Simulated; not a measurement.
# Li9S3N (Pm-3m): S_i (8-fold void), q = 0, part 2 of 2

One charge state (0) of a self-interstitial in Li9S3N (Pm-3m), run in a cell of 104 host atoms with 1 S put in.

Plane-wave PAW DFT, PBEsol and LDA; relaxation and single points of a defect supercell.

So far: The structure; Geometry, PBEsol.

## (3) Single point on the relaxed structure

Level of this step: plane-wave PAW DFT, PBEsol; single point of a neutral defect supercell on the structure relaxed with PBEsol.

The relaxed structure is kept and the sampling changed to a 2×2×2 shifted mesh. This run also reports how far each state near the gap is spread, and the spin density at the nuclei.

The sampling is now a 2×2×2 shifted mesh.

Input file q0_M2.point/input.yaml:

```yaml
crystal:
  checkpoint: "../q0_M2.relax.run"
  host: checkpoint
basis:
  ecutwfc: 420
  xc_grid: 2
hamiltonian:
  xc: pbesol
kpoints:
  mp_grid: { grid: [2, 2, 2], shift: [0.5, 0.5, 0.5] }
magnetization:
  spin_polarized: true
  initial_magnetization: 2
  spin_locking: { lock_magnetization: hard }
scf:
  occupations: { method: fermi_dirac, width: 0.01 }
  max_iter: 100
output:
  forces: true
  eigenvalues: true
  charged_corrections:
    epsilon: 4.54
    static_epsilon: 11.18
    defect_position: [0.0, 0.0, 0.25]
  eigenstates: { localisation: true }
  populations: true
  efg: {}
  band_densities: [{ bands: [v1, v1] }, { bands: [c1, c1] }]
  write_density: true
  write_potential: true
  volumetric_format: npy
checkpoint:
  read: "../q0_M2.relax.run"
  write: "../q0_M2.point.run"
  compress: false
  write_wavefunctions: false
  write_every: 100000
```

Launch:

```bash
$ dft run input.yaml --threads 4 --pin off --max-ram 7536MiB --backend cpu --events-out ev --progress --plain --runs-dir out
```

Numbers of over 12 decimals in the logs are rounded to 6 here.

The program printed:

```text
[...]
crystal.checkpoint: the structure is that of <dir>, a `relax` run, at its step 9: its result, under pbesol at a charge of 0 e; 105 atoms read, 0 with a starting moment; crystal.structure_sha256 for this input is
[...]
Crystal: 105 atoms, lattice volume = 1298.402 Å³
Basis set: ecut = 420 eV, 25413 PW (Γ), exchange–correlation on 150×150×150 points (8 copies of the dense FFT grid, shifted against one another)
Bands: 309, of which v1, the nominal top of the filled ones, is band 203 counted from 1 (202 counted from 0)
Symmetry: 1 space group operations
[...]
k-points: 4 of 8 (time reversal used)
[...]
Stability of the state it starts from, as read at its close in the collinear treatment: not read negative (Ritz values of 1 − χ₀K, real part plus size of imaginary part, from 1.0 to 1.2, by its mixing steps under no symmetry); [...]
Starting moments: Σ|m| = 2 μB on 105 of 105 sites; this step starts from the density that it was given
[...]
iter 1 solved again at ethr=5.83e-7 eV; its pass at ethr=3.10e-3 eV (dr2=2.37e-3 eV) is discarded
[...]
SCF iter   8: F=-39873.864138 eV  HF=-39873.864138 eV  |F-HF|=5.14e-9  |Δ(HF+E_count)|=   2.27e-9  Δρ=4.06e-7 (↑3.26e-7 ↓4.06e-7)  dr2=7.44e-9  dr2_m=2.90e-10  M=2.000 μB ∫|m|=2.145 μB  ethr=2.01e-11  ⟨swp⟩=6.0  Hψ=9472  notcnv=0
SCF 1 converged in 8 iterations: F = -39873.864138 eV  dr2 = 7.44e-9
[...]
SCF converged after 8 iterations
[...]
Magnetization: 2.0000 μB (204.0000 up, 202.0000 down)
Absolute magnetization: 2.1438 μB (∫|ρ↑−ρ↓|, with the PAW one-centre terms)
[...]
Per-site moments (μB) at R_I (Å): [(0.00161732, 0.847486), (0.00187991, 0.891863), (0.000135799, 0.843139), [... 102 left out ...]
Free energy (F): -39873.864138 eV
[...]
Internal energy: -39873.864138 eV  (E = F + TS)
E sigma→0 (E₀):  -39873.864138 eV
Fermi energy:    4.450547 (↑ 5.483707, ↓ 4.450517) eV
[...]
--- Forces (eV/Å), atoms counted from 1 ---
  atom   1  Li    -0.00683191    -0.00288341    -0.00458812
  atom   2  Li    -0.00197021     0.00506242    -0.01748015
  [... 6 atoms left out ...]
  atom   9  Li     0.00914130     0.01397157     0.01551775
  [... 16 atoms left out ...]
  atom  26  N     -0.00074187     0.01078359     0.01010432
  [... 3 atoms left out ...]
  atom  30  Li     0.00096233     0.00393040     0.01150754
  [... 3 atoms left out ...]
  atom  34  Li    -0.01101610    -0.00142161    -0.02108182
  [... 18 atoms left out ...]
  atom  53  Li    -0.00256919    -0.00142841    -0.01113299
  [... 3 atoms left out ...]
  atom  57  Li     0.01729996    -0.00372335     0.01992996
  [... 23 atoms left out ...]
  atom  81  Li    -0.00061063    -0.00763949     0.01231237
  [... 2 atoms left out ...]
  atom  84  Li    -0.00877117    -0.00846981    -0.01728079
  [... 20 atoms left out ...]
  atom 105  S      0.00317713     0.00750639     0.00285797
  max |Σ_I F_I| component: 2.99e-6 eV/Å
--- PAW observables at the nuclei: V_zz in 10²¹ V/m², potentials from the cell's mean, atoms counted from 1 ---
  [... 2 lines on atoms farther from the defect left out ...]
  atom   2  Li V_zz =    +0.163086   η = 0.9588   by run symmetry: allowed
            electrostatic potential = -165.910858 V   contact ρ = 93.064122 e/Å³   contact ρ_s (e/Å³): all electrons -0.019989, valence -0.019400
  [... 12 lines on atoms farther from the defect left out ...]
  atom   9  Li V_zz =    +0.164422   η = 0.9664   by run symmetry: allowed
[...]
atom  26  N  V_zz =    +3.108452   η = 0.0245   by run symmetry: allowed
[...]
atom  30  Li V_zz =    -0.169792   η = 0.8905   by run symmetry: allowed
[...]
atom  34  Li V_zz =    -0.172078   η = 0.8648   by run symmetry: allowed
[...]
atom  53  Li V_zz =    -0.169951   η = 0.8960   by run symmetry: allowed
[...]
atom  57  Li V_zz =    -0.171462   η = 0.8755   by run symmetry: allowed
[...]
atom  81  Li V_zz =    +0.165220   η = 0.9748   by run symmetry: allowed
[...]
atom  84  Li V_zz =    +0.165283   η = 0.9401   by run symmetry: allowed
[...]
atom 105  S  V_zz =   -15.401242   η = 0.5891   by run symmetry: allowed
[...]
--- Band table (eV; the first three rows and the last of 8) ---
[...]
[... further k-points left out ...]
--- Löwdin populations: 105 sites ---
  site symbol       q [e]    m [muB]
     0     Li      2.3625     0.0005
     1     Li      2.3526    -0.0041
  [... 6 atoms left out ...]
     8     Li      2.3526    -0.0041
  [... 16 atoms left out ...]
    25      N      6.5131     0.3535
  [... 3 atoms left out ...]
    29     Li      2.3532    -0.0041
  [... 3 atoms left out ...]
    33     Li      2.3532    -0.0041
  [... 18 atoms left out ...]
    52     Li      2.3532    -0.0041
  [... 3 atoms left out ...]
    56     Li      2.3531    -0.0041
  [... 23 atoms left out ...]
    80     Li      2.3524    -0.0041
  [... 2 atoms left out ...]
    83     Li      2.3525    -0.0041
  [... 20 atoms left out ...]
   104      S      6.7377     0.7325
  spilling = 0.015812 (of n_electrons = 406.000000)
--- Band densities, each state counted as filled ---
  window                                       electrons  max residual (eV)  cut levels
  bands: [v1, v1]                    1.000000 + 1.000000             4.8e-5           0
  bands: [c1, c1]                    1.000000 + 1.000000             8.0e-5           0
```

It took 5.5 min on 4 threads of Arm Neoverse V2, shared host; peak memory 5.2 GiB.

Under PBEsol at a 2×2×2 shifted mesh the largest force component on this structure is 0.03 eV/Å.

States next to the filling edge at the first k-point, on the run's own zero (eigenstates.tsv). The participation number counts the atoms that a state is spread over, of 105; bands count from 0.

| spin | band | energy (eV) | occupation | participation | largest share on | share |
| --- | --- | --- | --- | --- | --- | --- |
| down | 196 | 3.644 | 1.00 | 20.4 | N78 | 0.09 |
| down | 197 | 3.666 | 1.00 | 14.5 | N39 | 0.16 |
| down | 198 | 3.697 | 1.00 | 9.4 | N52 | 0.22 |
| down | 199 | 3.744 | 1.00 | 19.1 | N52 | 0.13 |
| down | 200 | 3.768 | 1.00 | 20.5 | N52 | 0.12 |
| down | 201 | 4.265 | 1.00 | 7.1 | S105 | 0.28 |
| down | 202 | 4.634 | 0.00 | 5.6 | S105 | 0.35 |
| down | 203 | 4.901 | 0.00 | 6.2 | N13 | 0.24 |
| down | 204 | 6.749 | 0.00 | 91.9 | Li57 | 0.01 |
| down | 205 | 6.986 | 0.00 | 97.7 | Li19 | 0.01 |
| down | 206 | 7.229 | 0.00 | 62.2 | Li85 | 0.04 |
| up | 198 | 3.677 | 1.00 | 7.4 | N39 | 0.25 |
| up | 199 | 3.723 | 1.00 | 17.2 | N52 | 0.14 |
| up | 200 | 3.736 | 1.00 | 15.7 | N52 | 0.15 |
| up | 201 | 4.069 | 1.00 | 8.5 | S105 | 0.27 |
| up | 202 | 4.157 | 1.00 | 9.5 | S105 | 0.26 |
| up | 203 | 4.220 | 1.00 | 7.4 | N13 | 0.21 |
| up | 204 | 6.749 | 0.00 | 91.8 | Li57 | 0.01 |
| up | 205 | 6.963 | 0.00 | 96.2 | Li19 | 0.01 |
| up | 206 | 7.210 | 0.00 | 60.7 | Li85 | 0.04 |
| up | 207 | 7.643 | 0.00 | 97.2 | Li54 | 0.01 |
| up | 208 | 7.658 | 0.00 | 97.5 | Li81 | 0.02 |

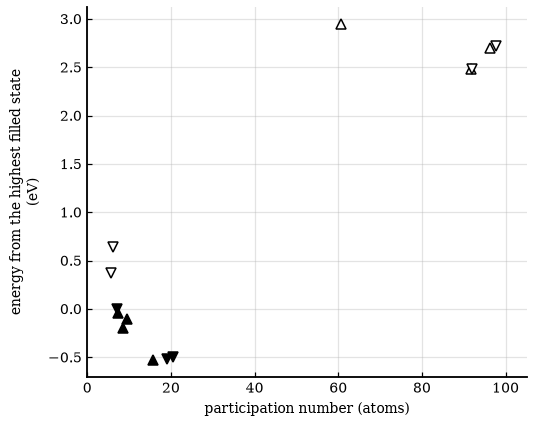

States next to the filling edge at the first k-point: energy against spread. Filled marks are occupied, open marks empty; triangles up and down are the spins.

Under PBEsol at the first k-point of a 2×2×2 shifted mesh, the highest filled state is spin down, spread over 7 of 105 atoms, and the lowest empty one, 0.37 eV above it, is spin down, spread over 6 of 105 atoms.

Löwdin populations of the atoms near the centre, and their excess over far atoms of the same element, which can also hold differences between inequivalent host sites (the log counts sites from 0):

| atom | distance from the centre (Å) | electrons | excess |
| --- | --- | --- | --- |
| S105 | 0.01 | 6.738 | -0.352 |
| Li81 | 2.31 | 2.352 | -0.010 |
| Li9 | 2.32 | 2.353 | -0.010 |
| Li84 | 2.32 | 2.353 | -0.010 |
| Li2 | 2.33 | 2.353 | -0.010 |
| Li53 | 2.34 | 2.353 | -0.009 |
| Li34 | 2.34 | 2.353 | -0.009 |
| Li30 | 2.35 | 2.353 | -0.009 |

The largest moments in the atoms' spheres: S105 0.47, N13 0.26, N26 0.25, S64 0.14, S12 0.14, N78 0.02 μB.

Isotropic hyperfine couplings from the contact spin densities (Fermi contact term with core polarisation, no dipolar part), the largest:

| atom | isotope | distance from the centre (Å) | contact spin density (e/Å³) | A (MHz) |
| --- | --- | --- | --- | --- |
| S64 | 33S | 2.86 | 0.995 | 25.3 |
| S12 | 33S | 2.86 | 0.981 | 25.0 |
| N13 | 14N | 2.86 | 0.378 | 9.1 |
| N26 | 14N | 2.84 | 0.374 | 9.0 |
| S105 | 33S | 0.01 | 0.277 | 7.0 |
| Li57 | 7Li | 2.35 | -0.0205 | -2.6 |
| Li30 | 7Li | 2.35 | -0.0203 | -2.6 |
| Li34 | 7Li | 2.34 | -0.0203 | -2.6 |
| Li53 | 7Li | 2.34 | -0.0202 | -2.6 |
| Li81 | 7Li | 2.31 | -0.0201 | -2.6 |

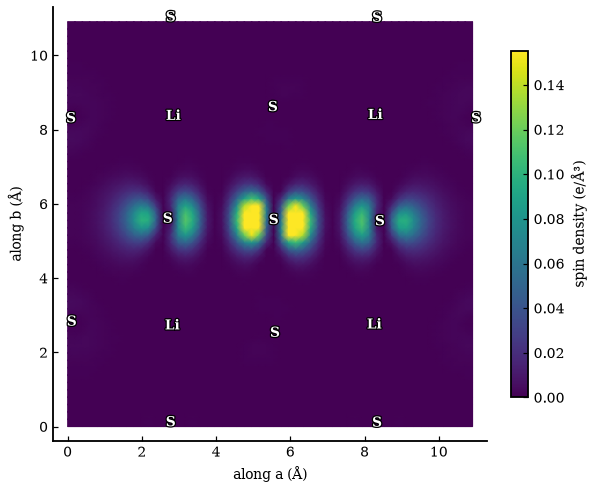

Spin density in the ab plane at fractional z = 0.250, through the centre, with atoms of Li and S within 0.45 Å of it.

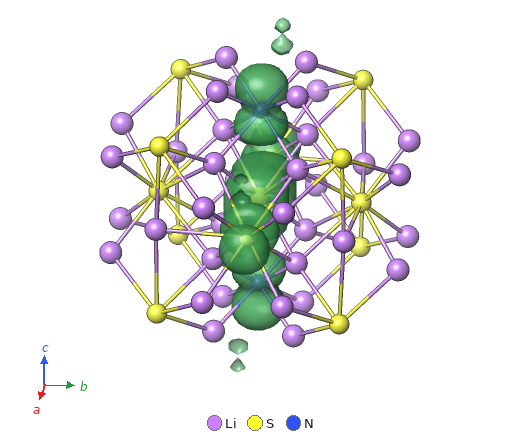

Surface of spin density = 0.02 e/Å³, which holds about 70 % of the integral of its size. Atoms within 5.5 Å of the centre are drawn.

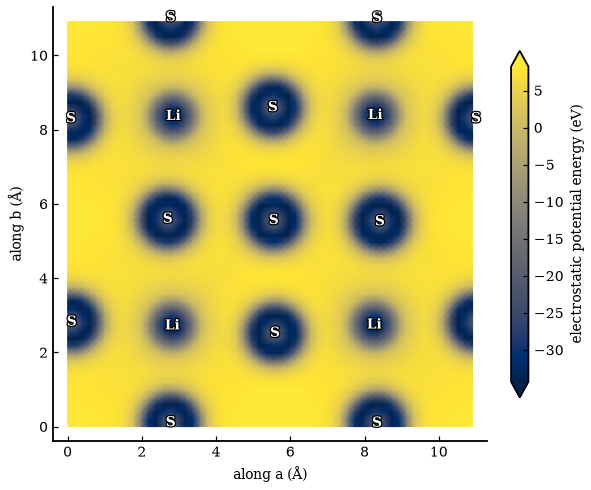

Electrostatic potential energy in the ab plane at fractional z = 0.250, through the centre, with atoms of Li and S within 0.45 Å of it. With pseudopotentials it is smooth inside the atoms' cores, unlike the true potential.

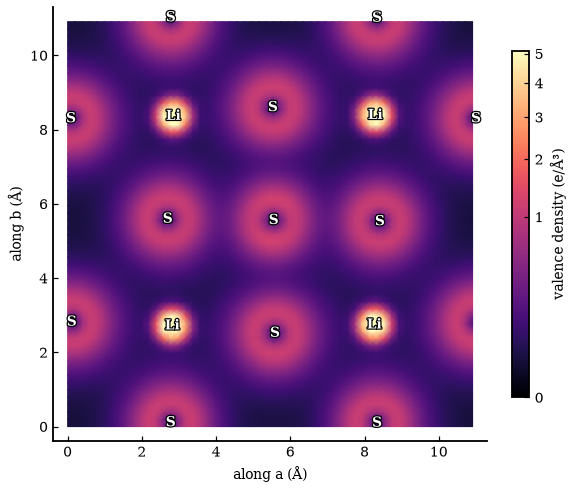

Valence density in the ab plane at fractional z = 0.250, through the centre, with atoms of Li and S within 0.45 Å of it. It is the smooth field of the valence electrons, not physical close to the nuclei. The colour scale is stretched toward low values.

## (4) Single point on the relaxed structure, LDA

LDA on the same structure is run to see how far the result rests on the functional, though not on the errors that semilocal functionals share; the sampling changes too, to one point at (¼, ¼, ¼), so differences hold both changes.

The sampling is now one point at (¼, ¼, ¼).

Input file q0_M2.lda/input.yaml:

```yaml
crystal:
  checkpoint: "../q0_M2.relax.run"
  host: checkpoint
basis:
  ecutwfc: 420
  xc_grid: 2
hamiltonian:
  xc: lda
kpoints:
  mp_grid: { grid: [1, 1, 1], shift: [0.25, 0.25, 0.25] }
magnetization:
  spin_polarized: true
  initial_magnetization: 2
  spin_locking: { lock_magnetization: hard }
scf:
  occupations: { method: fermi_dirac, width: 0.01 }
  max_iter: 100
output:
  forces: true
  eigenvalues: true
  charged_corrections:
    epsilon: 4.54
    static_epsilon: 11.18
    defect_position: [0.0, 0.0, 0.25]
checkpoint:
  write: "../q0_M2.lda.run"
  compress: false
  write_wavefunctions: false
  write_every: 100000
```

The program printed:

```text
[...]
Crystal: 105 atoms, lattice volume = 1298.402 Å³
Basis set: ecut = 420 eV, 25413 PW (Γ), exchange–correlation on 150×150×150 points (8 copies of the dense FFT grid, shifted against one another)
Bands: 309, of which v1, the nominal top of the filled ones, is band 203 counted from 1 (202 counted from 0)
Symmetry: 1 space group operations
[...]
k-points: 1
[...]
Starting moments: Σ|m| = 2 μB on 3 of 105 sites
[...]
SCF iter   1: F=—  HF=-39376.821656 eV  |F-HF|=—  |Δ(HF+E_count)|=         —  Δρ=2.31e-2 (↑1.94e-2 ↓2.31e-2)  dr2=5.52e1  dr2_m=2.74e-1  M=2.000 μB ∫|m|=2.251 μB  β_m=0.30  ethr=3.10e-3  ⟨swp⟩=6.0  Hψ=2631  notcnv=0  defer=161
[...]
Fermi energy:    4.261362 (↑ 5.320576, ↓ 4.261007) eV
[...]
--- Forces (eV/Å), atoms counted from 1 ---
  atom   1  Li     0.02042850    -0.02559663     0.01896181
  atom   2  Li    -0.03248298    -0.04047807    -0.00915341
  [... 6 atoms left out ...]
  atom   9  Li    -0.03290135    -0.03810661     0.00158106
  [... 16 atoms left out ...]
  atom  26  N     -0.00195278     0.00230783     0.02897466
  [... 3 atoms left out ...]
  atom  30  Li    -0.03218387     0.04039355    -0.00164642
  [... 3 atoms left out ...]
  atom  34  Li    -0.02638869     0.03376631     0.00158231
  [... 18 atoms left out ...]
  atom  53  Li     0.03060706    -0.03798541     0.00183910
  [... 3 atoms left out ...]
  atom  57  Li     0.03235063    -0.03885729    -0.00285663
  [... 23 atoms left out ...]
  atom  81  Li     0.03009363     0.03821766     0.00468435
  [... 2 atoms left out ...]
  atom  84  Li     0.03326128     0.04369991    -0.00320417
  [... 20 atoms left out ...]
  atom 105  S      0.00347186     0.00574352     0.00258087
  max |Σ_I F_I| component: 1.14e-6 eV/Å
--- Band table (eV) ---
[...]
[key lines of the parts left out:]
SCF converged after 13 iterations
Magnetization: 2.0000 μB (204.0000 up, 202.0000 down)
Free energy (F): -39362.210960 eV
```

The job ended after 73 s (4 threads; peak memory 3.8 GiB).

Under LDA at one point at (¼, ¼, ¼) the largest force component on this structure is 0.04 eV/Å. Filled and empty levels lie 0.31 eV apart, against 0.38 eV under PBEsol at the same k-points.

The largest moments in the atoms' spheres: S105 0.47, N13 0.25, N26 0.25, S64 0.14, S12 0.14, N78 0.02 μB.

From the caveats of place-levels on the PBEsol run of this state at a 2×2×2 shifted mesh, each cut to its opening words:

- charge 0 (2 μB): 2 of its atoms bear a moment where their sites in the host bear none, a quarter or more of an element's: the host was run without spin, so run it with spin
- charge 0 (2 μB): its displacements don't fall off away from the defect: farther atoms stand 0.018 Å off the host's places

## (5) What came out

* charge: 0
* total moment: 2.00 μB, locked in the input
* energy over the lowest state of this charge, uncorrected: 1.95 eV
* energy gained in the first finished relaxation of this state as set up: 1.72 eV, from the start as set up
* largest displacement from the places given at the start (PBEsol): 0.31 Å
* neighbours of S105 (PBEsol): Li 2.32, Li 2.32, Li 2.32, Li 2.32, Li 2.34, Li 2.34, Li 2.34, Li 2.35 Å
* highest filled state at the first k-point: spin down, spread over 7 of 105 atoms
* lowest empty state at the first k-point: 0.37 eV above it, spin down, spread over 6 of 105 atoms
* largest moment in an atom's sphere: 0.47 μB on S105
* largest contact hyperfine coupling: 25 MHz (33S, S64)
* largest moment in an atom's sphere: 0.47 μB on S105

What this shows: At charge 0 the cell relaxes by 1.72 eV from its start (a figure that depends in part on that start) in its first finished relaxation; after the last one (PBEsol) atoms stand up to 0.31 Å from the places given at the start; at the first k-point the highest filled state is spread over 7 of 105 atoms and the lowest empty one lies 0.37 eV above it. place-levels (PBEsol) holds charge 0 at 0 μB (lowest) and 2 μB (1.95 eV over the lowest), and puts (+1/0) at -1.73 eV and (0/−1) at 2.78 eV (no change of the lowest state) above the valence top, with a gap of 2.37 eV. Another run of this charge, with another spin or start, lies 1.95 eV lower under PBEsol at a 2×2×2 shifted mesh, so this is not the ground state. The energy fell by 1.718 eV from the randomly displaced start; against the sites as typed, S37 ends farthest off, by 0.31 Å, once the mean shift is taken out. What this leaves open: PBEsol makes the gap too small and tends to spread out bound carriers.

[Logs are printed without paths, hosts, clocks, repeated set-up lines and the standing remarks that a program may print on its own settings, such as how far it seeks lower states.]

[Hosts, paths, dates, database ids (printed as entryN), source tags and the programs' standing remarks are cut or masked in the printed files.]

[A defect's name tells the site on which it was built; relaxed atoms can leave that site.]

[For some hosts the program warned that the k-mesh of the response run may be too coarse for force constants and the static dielectric constant; such warnings are not shown here.]
